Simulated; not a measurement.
# O vacancy in SrO: how the atoms around it move

An O vacancy in SrO, a crystal with space group Fm3̄m: charge state +1, in a supercell of 35 atoms whose total spin moment was set to 1 μB. The atoms were relaxed with r²SCAN.

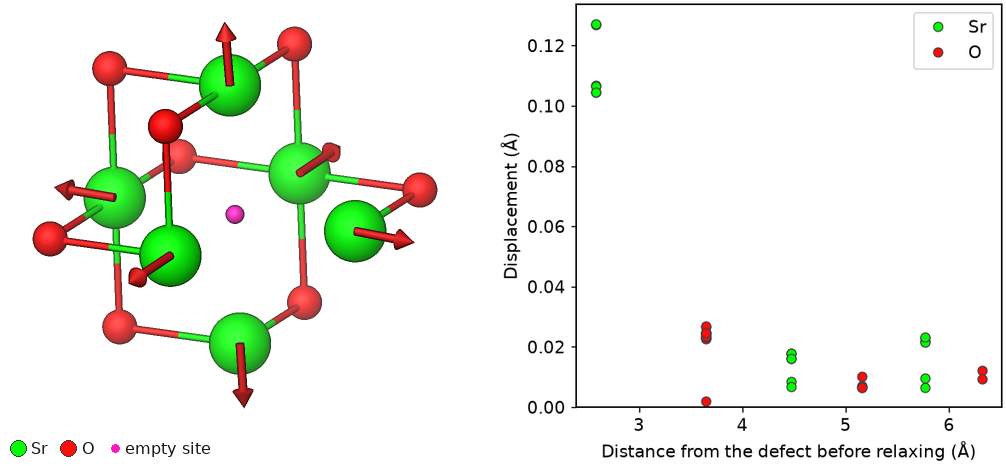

Left: the surroundings of the defect before relaxing, with arrows 12 times as long as the displacements. Right: how far each atom moves.

The nearest neighbours of the empty site are six Sr. Their distance from it grows from 2.58 to 2.69 Å on average. The largest displacement is 0.13 Å; beyond 3.6 Å, half the shortest distance between a defect and its periodic image, no atom moves by more than 0.03 Å.

Run time: 2.6 min on 4 threads of Arm Neoverse N1, shared host (relaxation of atoms, r2SCAN, spin-polarised, Sr18O17, 35 atoms, charge +1, k-mesh 1×1×1, cutoff 500 eV).
